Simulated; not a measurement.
# NaH: the dielectric function

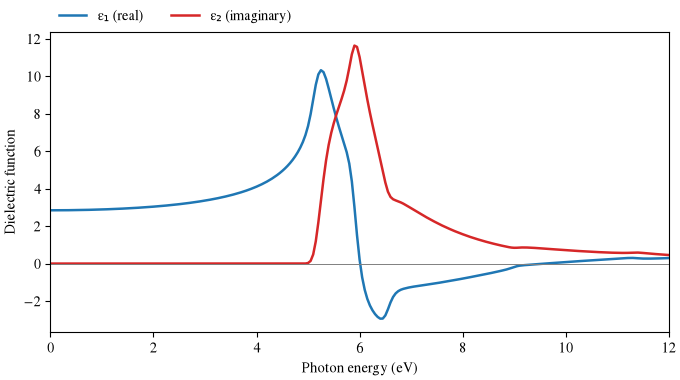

NaH in the cubic space group Fm3̄m; a = 4.880 Å. The program computed the response with r²SCAN, for independent particles, on a mesh of 10 × 10 × 10 k-points, with Gaussian lines of 0.17 eV full width.

With the ions held still, the dielectric constant at zero frequency is 2.84; its root, 1.69, is the refractive index between the lattice vibrations and the gap. ε₂ is largest at 5.9 eV, where it reaches 11.6. Between 6.0 and 9.6 eV ε₁ is negative; at normal incidence a surface reflects 17 to 48 % of that light. The smallest vertical gap on the mesh is 5.14 eV.

Weak waves in the curves can still stem from the k-mesh. The attraction between electron and hole is left out; with a gap this wide it binds excitons that shape the first part of a measured spectrum. Local fields are left out too. The smallest gap of all, 4.31 eV on the mesh, is indirect; the weak absorption that sets in there needs phonons and is missing here. r²SCAN as a rule gives too small gaps, so direct absorption probably starts at a higher energy in the real crystal.

Run time: 7.2 s on 4 threads of Arm Neoverse N1, shared host (SCF and optical response, r2SCAN, NaH, 2 atoms, k-mesh 8×8×8, cutoff 500 eV, dense mesh 10×10×10).
